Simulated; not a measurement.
# C₂H₅BO: one molecule under many settings, part 2 of 2

Gaussian basis; the settings change from run to run.

### 7 PBE/6-31G

This run has D3(BJ) dispersion, the search for lower states set to full.

File in.yaml:

```yaml
crystal:
  periodic: [false, false, false]
  atoms:
    - {symbol: O, position_ang: [-1.141420, 0.848522, -1.439438]}
    - {symbol: B, position_ang: [-0.413573, 0.252821, -0.483974]}
    - {symbol: C, position_ang: [0.844203, 0.180603, 0.370895]}
    - {symbol: C, position_ang: [-0.312553, -0.877309, 0.519837]}
    - {symbol: H, position_ang: [-0.708722, 1.623107, -1.810620]}
    - {symbol: H, position_ang: [1.781887, -0.186211, -0.037655]}
    - {symbol: H, position_ang: [0.992444, 0.852686, 1.211752]}
    - {symbol: H, position_ang: [-0.081924, -1.889919, 0.201294]}
    - {symbol: H, position_ang: [-0.871841, -0.850599, 1.450708]}
basis:
  gaussian: {orbitals: 6-31G}
hamiltonian: {xc: {name: PBE}, dispersion: d3bj}
scf: {lower_state_search: full}
output: {forces: true}
```

Launch:

```bash
> dft run in.yaml --threads 2 --pin off --events-out ev --progress --plain --max-ram 4352MiB
```

Output:

```text
Functional definition: PBE
  name "PBE"
  cite "Perdew, Burke & Ernzerhof, Phys. Rev. Lett. 77, 3865 (1996) doi:10.1103/PhysRevLett.77.3865"
  parent pbe
  parameter kappa = 0.804
  parameter beta = 0.06672455060314922
  exchange = pbe_x(kappa = kappa, mu = beta*pi^2/3)
  correlation = pbe_c(beta = beta)
615 factors; integrals over basis functions are off by at most 2.2e-4 eV
mean field evaluation 1: about -4861.1872 eV, gradient 6.7e1 eV
mean field evaluation 2: about -4861.1535 eV, gradient 6.7e1 eV
mean field evaluation 4: about -4870.4734 eV, gradient 1.7e1 eV
mean field evaluation 8: about -4871.0349 eV, gradient 2.4e-1 eV
mean field -4871.03499488 eV, -179.0072343558 hartree, gradient 7.0e-5 eV, S^2 0.000000; 0 other end points of the search recorded, 0 dependent functions left out
the calculation of the forces begins
reference -4871.03501518 eV, -179.0072351018 hartree; 15, 15 occupied and 31, 31 virtual orbitals, 615 factors
Total energy: -4871.16716393 eV, -179.0120914788 hartree
Atom 0 at    -1.141420     0.848522    -1.439438 Å, force    -0.924607    -0.265262    -0.364013 eV/Å
Atom 1 at    -0.413573     0.252821    -0.483974 Å, force     0.167338    -0.474758     0.500345 eV/Å
Atom 2 at     0.844203     0.180603     0.370895 Å, force     0.324292     0.171505     0.063708 eV/Å
Atom 3 at    -0.312553    -0.877309     0.519837 Å, force    -0.172145    -0.249749     0.097767 eV/Å
Atom 4 at    -0.708722     1.623107    -1.810620 Å, force     0.319205     1.061681    -0.681133 eV/Å
Atom 5 at     1.781887    -0.186211    -0.037655 Å, force     0.357503    -0.075334    -0.112312 eV/Å
Atom 6 at     0.992444     0.852686     1.211752 Å, force     0.115524     0.244339     0.270634 eV/Å
Atom 7 at    -0.081924    -1.889919     0.201294 Å, force     0.025894    -0.364244    -0.077634 eV/Å
Atom 8 at    -0.871841    -0.850599     1.450708 Å, force    -0.213004    -0.048177     0.302637 eV/Å
Dipole moment:     0.235242     0.270900    -0.076785 e Å
```

Run time: 0.4 s. Hardware: 2 threads of AMD EPYC 9B45, shared host.

Largest force 1.301 eV/Å, dipole 1.76 D.

### 8 wPBEh/def2-TZVPP

in.yaml, as its differences from that of step 7:

```diff
@@ -13,5 +13,4 @@
 basis:
-  gaussian: {orbitals: 6-31G}
-hamiltonian: {xc: {name: PBE}, dispersion: d3bj}
-scf: {lower_state_search: full}
+  gaussian: {orbitals: def2-TZVPP}
+hamiltonian: {xc: {name: wPBEh}}
 output: {forces: true}
```

Launched as before.

Output:

```text
Functional definition: wPBEh
  name "wPBEh"
  cite "Heyd, Scuseria & Ernzerhof, J. Chem. Phys. 118, 8207 (2003) doi:10.1063/1.1564060"
  cite "Krukau, Vydrov, Izmaylov & Scuseria, J. Chem. Phys. 125, 224106 (2006) doi:10.1063/1.2404663"
  cite "Heyd & Scuseria, J. Chem. Phys. 120, 7274 (2004) doi:10.1063/1.1668634"
  cite "Ernzerhof & Perdew, J. Chem. Phys. 109, 3313 (1998) doi:10.1063/1.476928"
  cite "Perdew, Burke & Ernzerhof, Phys. Rev. Lett. 77, 3865 (1996) doi:10.1103/PhysRevLett.77.3865"
  parent pbe
  parameter a = 0.25
  parameter omega = 0.11/bohr
  exchange = wpbe_x - a*pbe_x_sr(omega) + a*exact_x_sr(omega)
  correlation = pbe_c
975 factors; their error is unknown
99 factors; integrals over basis functions are off by at most 4.6e-7 eV
mean field evaluation 1: about -4864.7343 eV, gradient 7.2e1 eV
mean field evaluation 2: about -4855.3058 eV, gradient 9.5e1 eV
mean field evaluation 4: about -4875.5185 eV, gradient 5.2e0 eV
mean field evaluation 8: about -4875.5688 eV, gradient 7.3e-2 eV
mean field evaluation 16: about -4875.5639 eV, gradient 1.7e-4 eV
mean field -4875.56392490 eV, -179.1736694640 hartree, gradient 2.4e-5 eV, S^2 0.000000; 0 other end points of the search recorded, 0 dependent functions left out
the calculation of the forces begins
reference -4875.56396368 eV, -179.1736708892 hartree; 15, 15 occupied and 179, 179 virtual orbitals, 975 factors
Total energy: -4875.56396368 eV, -179.1736708892 hartree
Atom 0 at    -1.141420     0.848522    -1.439438 Å, force     0.048331     0.109089    -0.060792 eV/Å
Atom 1 at    -0.413573     0.252821    -0.483974 Å, force     0.023042    -0.024039     0.034089 eV/Å
Atom 2 at     0.844203     0.180603     0.370895 Å, force     0.024318     0.011003     0.007736 eV/Å
Atom 3 at    -0.312553    -0.877309     0.519837 Å, force    -0.012615    -0.025211     0.011738 eV/Å
Atom 4 at    -0.708722     1.623107    -1.810620 Å, force    -0.060853    -0.090182     0.037159 eV/Å
Atom 5 at     1.781887    -0.186211    -0.037655 Å, force    -0.027869     0.012331     0.013526 eV/Å
Atom 6 at     0.992444     0.852686     1.211752 Å, force    -0.002523    -0.019802    -0.026578 eV/Å
Atom 7 at    -0.081924    -1.889919     0.201294 Å, force    -0.009057     0.029844     0.011169 eV/Å
Atom 8 at    -0.871841    -0.850599     1.450708 Å, force     0.017225    -0.003033    -0.028047 eV/Å
Dipole moment:     0.180365     0.227417    -0.075277 e Å
```

It took 1.6 s on 2 threads of AMD EPYC 9B45, shared host.

Largest force 0.134 eV/Å, dipole 1.44 D.

### 9 revPBE0/def2-TZVP

This run has high accuracy.

in.yaml, as its differences from that of step 8:

```diff
@@ -13,4 +13,4 @@
 basis:
-  gaussian: {orbitals: def2-TZVPP}
-hamiltonian: {xc: {name: wPBEh}}
-output: {forces: true}
+  gaussian: {orbitals: def2-TZVP}
+hamiltonian: {xc: {name: revPBE0}}
+accuracy: high
```

Same command.

Output:

```text
Functional definition: revPBE0
  name "revPBE0"
  cite "Zhang & Yang, Phys. Rev. Lett. 80, 890 (1998) doi:10.1103/PhysRevLett.80.890"
  cite "Adamo & Barone, J. Chem. Phys. 110, 6158 (1999) doi:10.1063/1.478522"
  cite "Perdew, Burke & Ernzerhof, Phys. Rev. Lett. 77, 3865 (1996) doi:10.1103/PhysRevLett.77.3865"
  parameter a = 0.25
  parameter kappa = 1.245
  parameter beta = 0.06672455060314922
  exchange = (1 - a)*pbe_x(kappa = kappa, mu = beta*pi^2/3) + a*exact_x
  correlation = pbe_c(beta = beta)
2792 factors; integrals over basis functions are off by at most 3.9e-9 eV
mean field evaluation 1: about -4869.1792 eV, gradient 6.8e1 eV
mean field evaluation 2: about -4864.2101 eV, gradient 8.2e1 eV
mean field evaluation 4: about -4878.6205 eV, gradient 4.5e0 eV
mean field evaluation 8: about -4878.6534 eV, gradient 8.0e-2 eV
mean field evaluation 16: about -4878.6534 eV, gradient 4.9e-6 eV
mean field -4878.65336414 eV, -179.2872042620 hartree, gradient 4.5e-8 eV, S^2 0.000000; 0 other end points of the search recorded, 0 dependent functions left out
reference -4878.65336773 eV, -179.2872043941 hartree; 15, 15 occupied and 139, 139 virtual orbitals, 2792 factors
Total energy: -4878.65336773 eV, -179.2872043941 hartree
```

Wall time 2.8 s (2 threads of AMD EPYC 9B45, shared host); peak memory 0.61 GiB.

### 10 B3LYP5/aug-cc-pVDZ

in.yaml, as its differences from that of step 9:

```diff
@@ -13,4 +13,3 @@
 basis:
-  gaussian: {orbitals: def2-TZVP}
-hamiltonian: {xc: {name: revPBE0}}
-accuracy: high
+  gaussian: {orbitals: aug-cc-pVDZ}
+hamiltonian: {xc: {name: B3LYP5}}
```

Same command.

Output:

```text
Functional definition: B3LYP5
  name "B3LYP5"
  cite "Stephens, Devlin, Chabalowski & Frisch, J. Phys. Chem. 98, 11623 (1994) doi:10.1021/j100096a001"
  cite "Becke, Phys. Rev. A 38, 3098 (1988) doi:10.1103/PhysRevA.38.3098"
  cite "Lee, Yang & Parr, Phys. Rev. B 37, 785 (1988) doi:10.1103/PhysRevB.37.785"
  cite "Vosko, Wilk & Nusair, Can. J. Phys. 58, 1200 (1980) doi:10.1139/p80-159"
  parameter a0 = 0.2
  parameter ax = 0.72
  parameter ac = 0.81
  exchange = (1 - a0 - ax)*slater_x + ax*b88_x + a0*exact_x
  correlation = (1 - ac)*vwn5_c + ac*lyp_c
1150 factors; their error is unknown
mean field evaluation 1: about -4863.4982 eV, gradient 7.7e1 eV
mean field evaluation 2: about -4847.3106 eV, gradient 1.1e2 eV
mean field evaluation 4: about -4876.6231 eV, gradient 3.3e0 eV
mean field evaluation 8: about -4876.6455 eV, gradient 9.6e-2 eV
mean field evaluation 16: about -4876.6367 eV, gradient 4.6e-5 eV
mean field -4876.63670144 eV, -179.2130932749 hartree, gradient 4.6e-5 eV, S^2 0.000000; 0 other end points of the search recorded, 0 dependent functions left out
reference -4876.63701526 eV, -179.2131048075 hartree; 15, 15 occupied and 122, 122 virtual orbitals, 1150 factors
Total energy: -4876.63701526 eV, -179.2131048075 hartree
```

Run time: 0.85 s. Hardware: 2 threads of AMD EPYC 9B45, shared host.

### 11 The runs in one table

```
             level  charge  multiplicity  geometry  functions  energy (eV)    time
        PBE/6-31G*       0             1   relaxed         70    -4872.375   1.3 s
     B3LYP5/6-31G*       0             1   relaxed         70    -4875.739  0.95 s
        BLYP/6-31G       0             1   relaxed         46    -4875.563   0.4 s
  wB97/aug-cc-pVDZ       0             1    scaled        137    -4878.211   2.2 s
r2SCAN/aug-cc-pVTZ       0             1    shaken        299    -4870.803   3.8 s
         PBE/6-31G       0             1   relaxed         46    -4871.167   0.4 s
  wPBEh/def2-TZVPP       0             1   relaxed        194    -4875.564   1.6 s
 revPBE0/def2-TZVP       0             1   relaxed        154    -4878.653   2.8 s
B3LYP5/aug-cc-pVDZ       0             1   relaxed        137    -4876.637  0.85 s
```

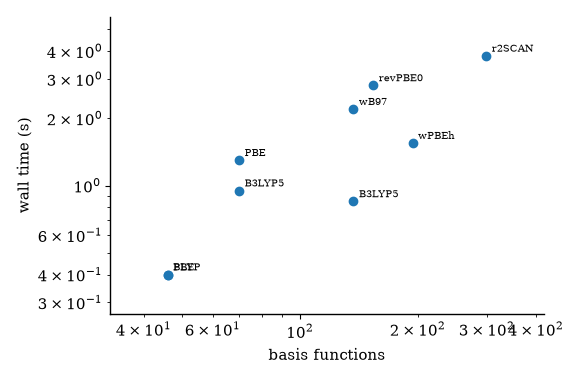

Wall time against the number of basis functions (shared host).

### 12 Results

The summary covers parts 1 to 2.

| quantity | value |
| --- | --- |
| runs | 9 |
| quickest | BLYP/6-31G, 0.4 s |
| slowest | r2SCAN/aug-cc-pVTZ, 3.8 s |
| spread of total energies, same state and geometry | 7.5 eV |
| dipole, same state and geometry | 1.44 to 1.76 D |

**Reading.** r2SCAN/aug-cc-pVTZ took 10 times as long as BLYP/6-31G. The jobs differ in tasks and options as well as level. The totals spread over 7 eV; they can't be compared across methods or bases. At the PBE0-D4/def2-TZVP geometry and in the same state, runs without warnings or point charges leave forces up to 1.40 eV/Å (BLYP/6-31G), against 31.5 eV/Å where the atoms were moved. At that geometry and state the dipole changes by 22 % between the lowest and highest value.
